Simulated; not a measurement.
## Single-point calculation of CH$_{7}$ClOSi

CH$_{7}$ClOSi, computed with RKS PBE0-D4/def2-TZVPP.

The geometry is a transition state. The reaction was set up to form Si1–Cl7 and O2–H6 and to break Si1–O2 and H6–Cl7 (atoms counted from 1 in the order of the input); sticks are drawn by distance alone. The geometry comes from this level: PBE0-D4/def2-TZVP.

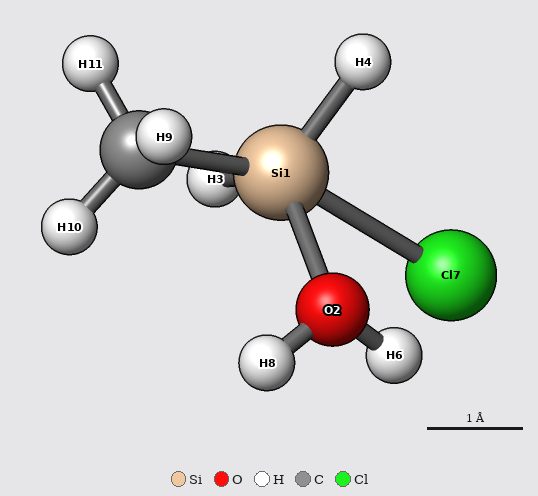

**Figure 1.** The structure as given in the input (ball-and-stick view, seen at a tilt; atoms are numbered from 1 in the order of the input).

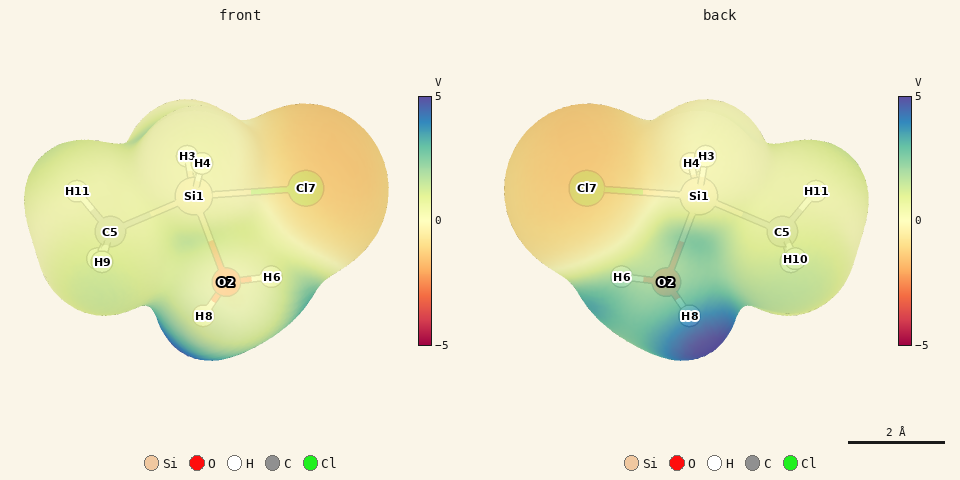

**Figure 2.** The molecular electrostatic potential painted on the density surface at 0.004 e/bohr³, seen face on and from behind; the colour scale runs from red (negative) to blue (positive).

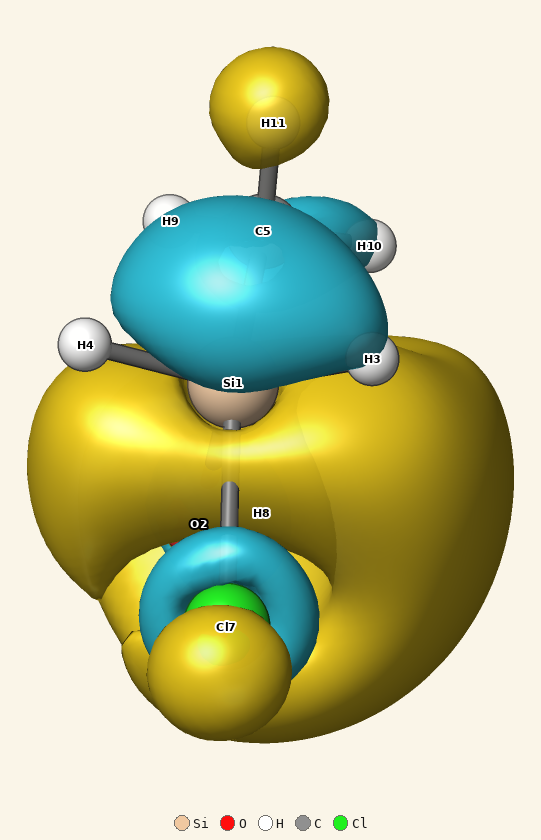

**Figure 3.** One frontier orbital at ±0.08 Å⁻³ᐟ² (yellow and cyan are the two phases), seen at an oblique angle. The LUMO, at −0.40 eV. It lies mainly on H8 (30 %), Si1 (25 %) and O2 (15 %).

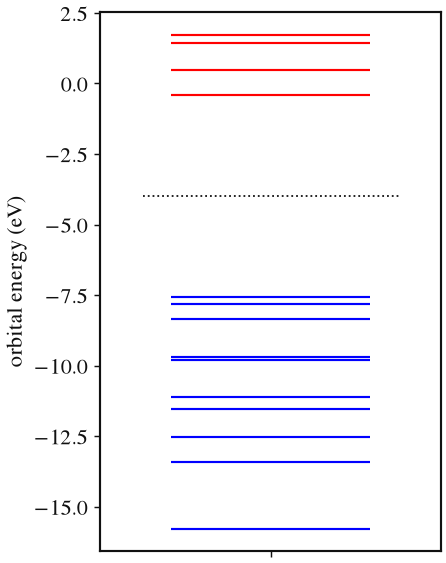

**Figure 4.** Orbital energies near the frontier; the dotted line parts filled from empty levels, and levels within 0.02 eV of each other stand side by side. Highest filled −7.55 eV, lowest empty −0.40 eV, 7.15 eV apart.

The input that produced these results follows, with the program's output.

The input
```yaml
crystal:
  periodic: [false, false, false]
  atoms:
    - {symbol: Si, position_ang: [-0.348263, 0.355755, -0.565420]}
    - {symbol: O, position_ang: [1.220702, 0.675172, 0.505946]}
    - {symbol: H, position_ang: [-0.463863, -0.375769, -1.851151]}
    - {symbol: H, position_ang: [-1.336623, 1.410539, -0.267112]}
    - {symbol: C, position_ang: [-0.779611, -1.045361, 0.635274]}
    - {symbol: H, position_ang: [1.776556, 1.215629, -0.115483]}
    - {symbol: Cl, position_ang: [0.961930, 1.906286, -1.805825]}
    - {symbol: H, position_ang: [1.674034, -0.092846, 0.873715]}
    - {symbol: H, position_ang: [-0.818859, -0.737115, 1.683779]}
    - {symbol: H, position_ang: [-0.109533, -1.908207, 0.548739]}
    - {symbol: H, position_ang: [-1.776370, -1.403882, 0.357637]}
basis:
  gaussian: {orbitals: def2-TZVPP}
hamiltonian: {xc: pbe0, dispersion: d4}
output: {orbitals: {seedname: orbitals}}
```

Launch command:
```bash
dft run in.yaml --threads 4 --pin off --events-out ev --progress --plain --max-ram 9574MiB
```

The program's output
```
Functional definition: PBE0
  name "PBE0"
  cite "Adamo & Barone, J. Chem. Phys. 110, 6158 (1999) doi:10.1063/1.478522"
  cite "Perdew, Burke & Ernzerhof, Phys. Rev. Lett. 77, 3865 (1996) doi:10.1103/PhysRevLett.77.3865"
  parent pbe
  parameter a = 0.25
  parameter kappa = 0.804
  parameter beta = 0.06672455060314922
  exchange = (1 - a)*pbe_x(kappa = kappa, mu = beta*pi^2/3) + a*exact_x
  correlation = pbe_c(beta = beta)
1360 factors; their error is unknown
mean field evaluation 1: about -23582.5873 eV, gradient 6.3e1 eV
mean field evaluation 2: about -23578.7762 eV, gradient 7.4e1 eV
mean field evaluation 4: about -23590.1378 eV, gradient 3.8e0 eV
mean field evaluation 8: about -23590.1649 eV, gradient 3.5e-2 eV
mean field evaluation 16: about -23590.2137 eV, gradient 3.6e-5 eV
mean field -23590.21365922 eV, -866.9243619550 hartree, gradient 3.6e-5 eV, S^2 0.000000; 0 other end points of the search recorded, 0 dependent functions left out
reference -23590.21369022 eV, -866.9243630945 hartree; 26, 26 occupied and 218, 218 virtual orbitals, 1360 factors
Total energy: -23590.39786388 eV, -866.9311313518 hartree
```

Summary

```csv
quantity,value
outcome,converged
total energy,−23590.3979 eV
mean-field energy,−23590.2137 eV
dispersion energy,−0.1842 eV
SCF solution under orbital rotations,stable
HOMO,−7.55 eV
LUMO,−0.40 eV
hardware,"4 threads of Arm Neoverse V1, 23 GiB of memory available, shared host"
wall time,3.2 s (CPU time 12 s)
peak memory,0.59 GiB
```
